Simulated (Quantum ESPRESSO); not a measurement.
**CdS (Hawleyite): functionals and potentials for phonons**

Wanted: the same phonon run on CdS (Hawleyite) at several levels.

Program: Quantum ESPRESSO 7.5. Level of theory: DFT LDA, scalar-relativistic, plane waves, GBRV ultrasoft pseudopotentials. Results are calculated unless marked as measured.

## (1) The structure

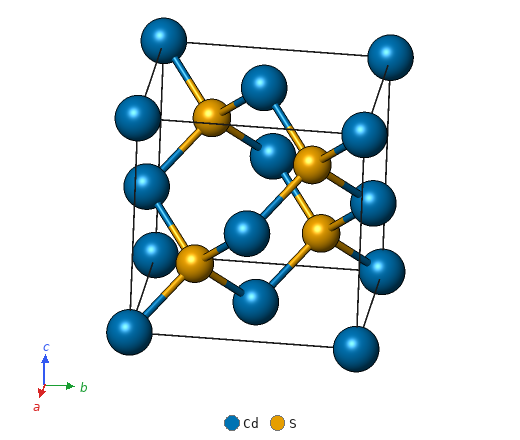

The starting structure, seen slightly off an axis (cadmium blue, sulfur orange). This picture shows the conventional cell, with its axes. Bonds to atoms that aren't drawn are left out. Some periodic images of atoms are drawn too.

## (2) A first look

A cheap run with smearing and empty bands tells whether the crystal has a gap, which decides between fixed occupations and smearing later on.

Input file probe.in:

```
&CONTROL
  calculation = 'scf'
  prefix      = 'x'
  outdir      = './tmp'
  pseudo_dir  = './pseudo'
  tprnfor     = .true.
  tstress     = .true.
  verbosity   = 'high'
/
&SYSTEM
  ibrav       = 0
  nat         = 2
  ntyp        = 2
  ecutwfc     = 40.0
  ecutrho     = 240.0
  occupations = 'smearing'
  smearing    = 'gaussian'
  degauss     = 0.01
/
&ELECTRONS
  conv_thr         = 1.0d-07
  mixing_beta      = 0.7
  electron_maxstep = 100
/
ATOMIC_SPECIES
 Cd    112.4140  Cd.upf
 S      32.0600  S.upf
CELL_PARAMETERS angstrom
    -2.916500000    0.000000000    2.916500000
     0.000000000    2.916500000    2.916500000
    -2.916500000    2.916500000    0.000000000
ATOMIC_POSITIONS crystal
 Cd     0.000000000   0.000000000   0.000000000
 S      0.250000000   0.250000000   0.250000000
K_POINTS automatic
 6 6 6 0 0 0
```

The run is started by

```sh
$ OMP_NUM_THREADS=1 mpirun -n 4 pw.x -nk 4 -in probe.in > probe.out
```

Output:

```text
[banners, grids, parts of the stress and lines that vanish by symmetry left out]
Program PWSCF v.7.5
     Message from routine setup:
     using ibrav=0 with symmetry is DISCOURAGED, use correct ibrav instead
[...]
kinetic-energy cutoff     =      40.0000  Ry
     charge density cutoff     =     240.0000  Ry
     scf convergence threshold =      1.0E-07
[...]
Exchange-correlation=  SLA  PZ   NOGX NOGC
                           (   1   1   0   0   0   0   0)
[...]
24 Sym. Ops. (no inversion) found
[...]
(     0          1          0      )
                  (     0          0          1      )
[...]
(  0.0000000  1.0000000  0.0000000 )
                  ( -0.0000000 -0.0000000  1.0000000 )
[...]
(     1          0         -1      )
                  (     0          0         -1      )
[...]
(  0.0000000  1.0000000  0.0000000 )
[...]
(    -1          0          1      )
                  (    -1          0          0      )
[...]
( -0.0000000 -0.0000000  1.0000000 )
                  (  0.0000000 -1.0000000 -0.0000000 )
[...]
number of k points=    16  Gaussian smearing, width (Ry)=  0.0100
[...]
End of self-consistent calculation
[...]
the Fermi energy is     5.7776 ev
!    total energy              =    -138.69665727 Ry
[...]
convergence has been achieved in   7 iterations
[...]
atom    1 type  1   force =     0.00000000   -0.00000000    0.00000000
     atom    2 type  2   force =    -0.00000000    0.00000000   -0.00000000
[...]
Total force =     0.000000     Total SCF correction =     0.000000
[...]
total   stress  (Ry/bohr**3)                   (kbar)     P=      -23.72
[...]
XML data file, charge density, pseudopotentials, collected wavefunctions

   JOB DONE.
```

Elapsed: 2.6 s, on 4 MPI ranks of Arm Neoverse V1, shared host; 10 s of CPU time.

Read from the output:

| Item | Value |
| --- | --- |
| volume per atom | 24.81 Å³ |
| pressure | -2.372 GPa |
| gap on the k-mesh | 0.8287 eV |

A gap of 0.83 eV opens on this mesh, so the crystal is taken as an insulator; the start stands at -2.4 GPa.

## (3) Relaxing the cell and atoms

The relaxation runs at a cutoff a fifth above that of the response, since stress converges more slowly with the basis than frequencies do. Forces and stress are brought to rest with tight thresholds.

Input file relax.in:

```
&CONTROL
  calculation   = 'vc-relax'
  prefix        = 'x'
  outdir        = './tmp'
  pseudo_dir    = './pseudo'
  tprnfor       = .true.
  tstress       = .true.
  forc_conv_thr = 2.0d-05
  etot_conv_thr = 1.0d-07
  nstep         = 40
/
&SYSTEM
  ibrav       = 0
  nat         = 2
  ntyp        = 2
  ecutwfc     = 48
  ecutrho     = 288.0
  occupations = 'fixed'
  nbnd        = 11
/
&ELECTRONS
  conv_thr         = 1.0d-11
  mixing_beta      = 0.7
  electron_maxstep = 100
/
&IONS
/
&CELL
  press_conv_thr = 0.2
/
ATOMIC_SPECIES
 Cd    112.4140  Cd.upf
 S      32.0600  S.upf
CELL_PARAMETERS angstrom
    -2.916500000    0.000000000    2.916500000
     0.000000000    2.916500000    2.916500000
    -2.916500000    2.916500000    0.000000000
ATOMIC_POSITIONS crystal
 Cd     0.000000000   0.000000000   0.000000000
 S      0.250000000   0.250000000   0.250000000
K_POINTS automatic
 8 8 8 0 0 0
```

The run is started by

```sh
$ OMP_NUM_THREADS=1 mpirun -n 4 pw.x -nk 4 -in relax.in > relax.out
```

Output:

```text
[banners, grids, parts of the stress and lines that vanish by symmetry left out]
[banner, memory and clock lines left out]
Program PWSCF v.7.5

[...]
kinetic-energy cutoff     =      48.0000  Ry
     charge density cutoff     =     288.0000  Ry
     scf convergence threshold =      1.0E-11
[...]
energy convergence thresh.=      1.0E-07
     force convergence thresh. =      2.0E-05
     press convergence thresh. =      2.0E-01
     Exchange-correlation=  SLA  PZ   NOGX NOGC
                           (   1   1   0   0   0   0   0)
[...]
24 Sym. Ops. (no inversion) found
[...]
number of k points=    29
[...]
End of self-consistent calculation
[...]
highest occupied, lowest unoccupied level (ev):     5.3484    6.1792
!    total energy              =    -138.69735052 Ry
[...]
convergence has been achieved in  11 iterations
[...]
atom    1 type  1   force =    -0.00000000    0.00000000   -0.00000000
     atom    2 type  2   force =     0.00000000   -0.00000000    0.00000000
     Total force =     0.000000     Total SCF correction =     0.000000
[...]
total   stress  (Ry/bohr**3)                   (kbar)     P=      -23.23
[...]
number of bfgs steps    =   0
[...]
CELL_PARAMETERS (angstrom)
[...]
ATOMIC_POSITIONS (crystal)
Cd              -0.0000000000       -0.0000000000        0.0000000000
S                0.2500000000        0.2500000000        0.2500000000
[...]
New effective cutoffs (rho, wfc):  289.51   48.37
[...]
End of self-consistent calculation
[...]
highest occupied, lowest unoccupied level (ev):     5.5034    6.3587
!    total energy              =    -138.69788513 Ry
[...]
convergence has been achieved in   7 iterations
[...]
atom    1 type  1   force =     0.00000000   -0.00000000   -0.00000000
     atom    2 type  2   force =    -0.00000000    0.00000000   -0.00000000
     Total force =     0.000000     Total SCF correction =     0.000000
[...]
total   stress  (Ry/bohr**3)                   (kbar)     P=      -16.52
[...]
number of bfgs steps    =   1
[...]
CELL_PARAMETERS (angstrom)
[...]
ATOMIC_POSITIONS (crystal)
Cd              -0.0000000000       -0.0000000000       -0.0000000000
S                0.2500000000        0.2500000000        0.2500000000
[...]
New effective cutoffs (rho, wfc):  292.98   48.95
[...]
End of self-consistent calculation
[...]
highest occupied, lowest unoccupied level (ev):     5.7416    6.6332
!    total energy              =    -138.69832413 Ry
[...]
convergence has been achieved in  10 iterations
[...]
atom    1 type  1   force =     0.00000000   -0.00000000    0.00000000
     atom    2 type  2   force =     0.00000000   -0.00000000   -0.00000000
     Total force =     0.000000     Total SCF correction =     0.000000
[...]
total   stress  (Ry/bohr**3)                   (kbar)     P=       -5.65
[...]
number of bfgs steps    =   2
[...]
CELL_PARAMETERS (angstrom)
[...]
ATOMIC_POSITIONS (crystal)
[...]
New effective cutoffs (rho, wfc):  294.78   49.25
[...]
End of self-consistent calculation
[...]
highest occupied, lowest unoccupied level (ev):     5.8659    6.7758
!    total energy              =    -138.69837874 Ry
[...]
convergence has been achieved in  10 iterations
[...]
atom    1 type  1   force =     0.00000000    0.00000000   -0.00000000
     atom    2 type  2   force =    -0.00000000   -0.00000000    0.00000000
     Total force =     0.000000     Total SCF correction =     0.000000
[...]
total   stress  (Ry/bohr**3)                   (kbar)     P=        0.29
[...]
number of bfgs steps    =   3
[...]
CELL_PARAMETERS (angstrom)
[...]
ATOMIC_POSITIONS (crystal)
[...]
New effective cutoffs (rho, wfc):  294.69   49.23
[...]
End of self-consistent calculation
[...]
highest occupied, lowest unoccupied level (ev):     5.8599    6.7689
!    total energy              =    -138.69837888 Ry
[...]
convergence has been achieved in   6 iterations
[...]
atom    1 type  1   force =     0.00000000    0.00000000    0.00000000
     atom    2 type  2   force =     0.00000000    0.00000000    0.00000000
     Total force =     0.000000     Total SCF correction =     0.000000
[...]
total   stress  (Ry/bohr**3)                   (kbar)     P=       -0.01
[...]
number of bfgs steps    =   4
[...]
small trust_radius: resetting bfgs history
[...]
CELL_PARAMETERS (angstrom)
[...]
ATOMIC_POSITIONS (crystal)
[...]
New effective cutoffs (rho, wfc):  294.70   49.23
[...]
End of self-consistent calculation
[...]
highest occupied, lowest unoccupied level (ev):     5.8599    6.7690
!    total energy              =    -138.69837888 Ry
[...]
convergence has been achieved in   2 iterations
[...]
atom    1 type  1   force =     0.00000000    0.00000000   -0.00000000
     atom    2 type  2   force =     0.00000000    0.00000000    0.00000000
     Total force =     0.000000     Total SCF correction =     0.000000
[...]
total   stress  (Ry/bohr**3)                   (kbar)     P=       -0.00
[...]
bfgs converged in   6 scf cycles and   5 bfgs steps
[...]
End of BFGS Geometry Optimization
     Final enthalpy           =    -138.6983788794 Ry
     File ./tmp/x.bfgs deleted, as requested
[...]
CELL_PARAMETERS (angstrom)
[...]
ATOMIC_POSITIONS (crystal)
Cd              -0.0000000000       -0.0000000000       -0.0000000000
S                0.2500000000        0.2500000000        0.2500000000
[...]
Final scf calculation at the relaxed structure.
[...]
kinetic-energy cutoff     =      48.0000  Ry
     charge density cutoff     =     288.0000  Ry
     scf convergence threshold =      1.0E-13
[...]
press convergence thresh. =      2.0E-01
     Exchange-correlation=  SLA  PZ   NOGX NOGC
                           (   1   1   0   0   0   0   0)
[...]
24 Sym. Ops. (no inversion) found
[...]
number of k points=    29
[...]
c_bands:  1 eigenvalues not converged
     c_bands:  1 eigenvalues not converged
     c_bands:  1 eigenvalues not converged
[...]
c_bands:  3 eigenvalues not converged
[...]
End of self-consistent calculation
[...]
highest occupied, lowest unoccupied level (ev):     5.8600    6.7689
!    total energy              =    -138.69815092 Ry
[...]
convergence has been achieved in  15 iterations
[...]
atom    1 type  1   force =     0.00000000    0.00000000    0.00000000
     atom    2 type  2   force =    -0.00000000   -0.00000000    0.00000000
     Total force =     0.000000     Total SCF correction =     0.000000
[...]
total   stress  (Ry/bohr**3)                   (kbar)     P=        1.16
[...]
XML data file, charge density, pseudopotentials, collected wavefunctions
```

The job ended after 35 s (4 MPI ranks).

The steps of the relaxation:

```csv
step,energy less that of the first step (eV),largest force (eV/Å),pressure (GPa),volume (Å³)
1,0.0000,0.0000,-2.32,49.62
2,-0.0073,0.0000,-1.65,49.03
3,-0.0132,0.0000,-0.57,48.16
4,-0.0140,0.0000,0.03,47.72
5,-0.0140,0.0000,0.00,47.74
6,-0.0140,0.0000,0.00,47.74
7,-0.0109,0.0000,0.12,47.74
```

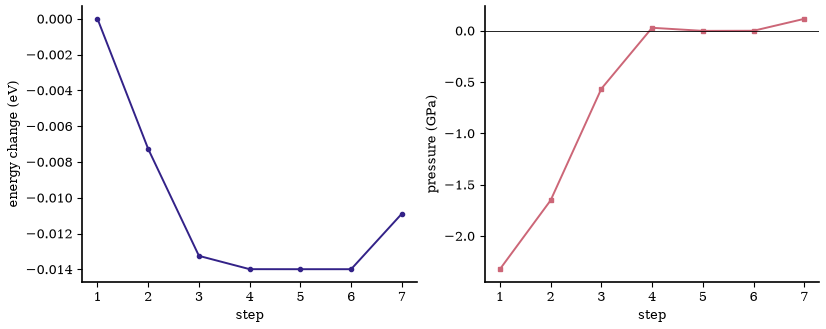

Energy and pressure along the relaxation.

```csv
"conventional cell, symmetrised",before,after,change
a (Å),5.833,5.759,-1.3 %
b (Å),5.833,5.759,-1.3 %
c (Å),5.833,5.759,-1.3 %
volume (Å³/atom),24.81,23.87,-3.8 %
```

The relaxed structure:

```xyz
2
Lattice="-2.8793 0.0000 2.8793 0.0000 2.8793 2.8793 -2.8793 2.8793 0.0000" Properties=species:S:1:pos:R:3 pbc="T T T"
Cd    0.0000    0.0000    0.0000
S    -1.4397    1.4397    1.4397
```

The last row of the table of steps is pw.x's closing run on a basis chosen anew for the final cell, so its energy can jump.

Numbers from this step:

```
volume per atom   : 23.87 Å³
pressure          : 0.1160 GPa
gap on the k-mesh : 0.9089 eV
```

The volume changes by -3.8 % from the cell with which this run began.

## (4) Relaxation

A variable-cell run keeps the plane waves of its start, so its end shows a stress on a fresh basis; a second run from that cell removes it.

relax.in, as its differences from that of step 3:

```diff
@@ -34,5 +34,5 @@
 CELL_PARAMETERS angstrom
-    -2.916500000    0.000000000    2.916500000
-     0.000000000    2.916500000    2.916500000
-    -2.916500000    2.916500000    0.000000000
+    -2.879325150    0.000000000    2.879325150
+     0.000000000    2.879325150    2.879325150
+    -2.879325150    2.879325150    0.000000000
 ATOMIC_POSITIONS crystal
```

Output:

```text
[banners, grids, parts of the stress and lines that vanish by symmetry left out]
[banner, memory and clock lines left out]
Program PWSCF v.7.5

[...]
kinetic-energy cutoff     =      48.0000  Ry
     charge density cutoff     =     288.0000  Ry
     scf convergence threshold =      1.0E-11
[...]
energy convergence thresh.=      1.0E-07
     force convergence thresh. =      2.0E-05
     press convergence thresh. =      2.0E-01
     Exchange-correlation=  SLA  PZ   NOGX NOGC
                           (   1   1   0   0   0   0   0)
[...]
24 Sym. Ops. (no inversion) found
[...]
number of k points=    29
[...]
c_bands:  1 eigenvalues not converged
[...]
End of self-consistent calculation
[...]
highest occupied, lowest unoccupied level (ev):     5.8600    6.7689
!    total energy              =    -138.69815092 Ry
[...]
press convergence thresh. =      2.0E-01
     Exchange-correlation=  SLA  PZ   NOGX NOGC
                           (   1   1   0   0   0   0   0)
[...]
24 Sym. Ops. (no inversion) found
[...]
number of k points=    29
[...]
c_bands:  1 eigenvalues not converged
     c_bands:  1 eigenvalues not converged
[...]
c_bands:  2 eigenvalues not converged
[...]
End of self-consistent calculation
[...]
highest occupied, lowest unoccupied level (ev):     5.8363    6.7419
!    total energy              =    -138.69816048 Ry
[...]
convergence has been achieved in  16 iterations
[...]
atom    1 type  1   force =     0.00000000    0.00000000   -0.00000000
     atom    2 type  2   force =    -0.00000000   -0.00000000    0.00000000
     Total force =     0.000000     Total SCF correction =     0.000000
[...]
total   stress  (Ry/bohr**3)                   (kbar)     P=       -0.03
[...]
XML data file, charge density, pseudopotentials, collected wavefunctions
```

It took 28 s on 4 MPI ranks; 1.9 min of CPU time.

Little changed from the start: no atom moved by 0.005 Å and no cell edge by 0.1 %.

Read from the output:

- volume per atom: 23.91 Å³
- pressure: -0.003000 GPa
- gap on the k-mesh: 0.9056 eV

## (5) Ground state

Perturbation theory inherits every error of the wavefunctions, so the threshold is set near the limit of the arithmetic. With a gap, occupations are fixed, which also allows the response to an electric field.

Input file scf.in:

```
&CONTROL
  calculation = 'scf'
  prefix      = 'x'
  outdir      = './tmp'
  pseudo_dir  = './pseudo'
  tprnfor     = .true.
  tstress     = .true.
/
&SYSTEM
  ibrav       = 0
  nat         = 2
  ntyp        = 2
  ecutwfc     = 40.0
  ecutrho     = 240.0
  occupations = 'fixed'
  nbnd        = 11
/
&ELECTRONS
  conv_thr         = 1.0d-12
  mixing_beta      = 0.7
  electron_maxstep = 100
/
ATOMIC_SPECIES
 Cd    112.4140  Cd.upf
 S      32.0600  S.upf
CELL_PARAMETERS angstrom
    -2.880990076    0.000000000    2.880990076
     0.000000000    2.880990076    2.880990076
    -2.880990076    2.880990076    0.000000000
ATOMIC_POSITIONS crystal
 Cd     0.000000000   0.000000000   0.000000000
 S      0.250000000   0.250000000   0.250000000
K_POINTS automatic
 8 8 8 0 0 0
```

The run is started by

```sh
$ OMP_NUM_THREADS=1 mpirun -n 4 pw.x -nk 4 -in scf.in > scf.out
```

Output:

```text
[banners, grids, parts of the stress and lines that vanish by symmetry left out]
[banner, memory and clock lines left out]
Program PWSCF v.7.5

[...]
kinetic-energy cutoff     =      40.0000  Ry
     charge density cutoff     =     240.0000  Ry
     scf convergence threshold =      1.0E-12
[...]
Exchange-correlation=  SLA  PZ   NOGX NOGC
                           (   1   1   0   0   0   0   0)
[...]
24 Sym. Ops. (no inversion) found
[...]
number of k points=    29
[...]
c_bands:  1 eigenvalues not converged
[...]
End of self-consistent calculation
[...]
highest occupied, lowest unoccupied level (ev):     5.8365    6.7419
!    total energy              =    -138.69767418 Ry
[...]
convergence has been achieved in  13 iterations
[...]
atom    1 type  1   force =     0.00000000    0.00000000    0.00000000
     atom    2 type  2   force =     0.00000000    0.00000000   -0.00000000
     Total force =     0.000000     Total SCF correction =     0.000000
[...]
total   stress  (Ry/bohr**3)                   (kbar)     P=       -0.21
[...]
XML data file, charge density, pseudopotentials, collected wavefunctions
```

Wall time 4.8 s (4 MPI ranks).

Numbers from this step:

```yaml
pressure: -0.021 GPa
gap_on_the_k_mesh: 0.9054 eV
```

The cell stands at -0.021 GPa, close enough for phonons.

[end of part 1 of 4]

[Host names and launcher messages were left out of these logs when they were recorded.]

[Logs are printed without paths, hosts, clocks, repeated set-up lines and the standing remarks that a program may print on its own settings, such as how far it seeks lower states.]

[Hosts, paths, dates, database ids (printed as entryN), source tags and the programs' standing remarks are cut or masked in the printed files.]
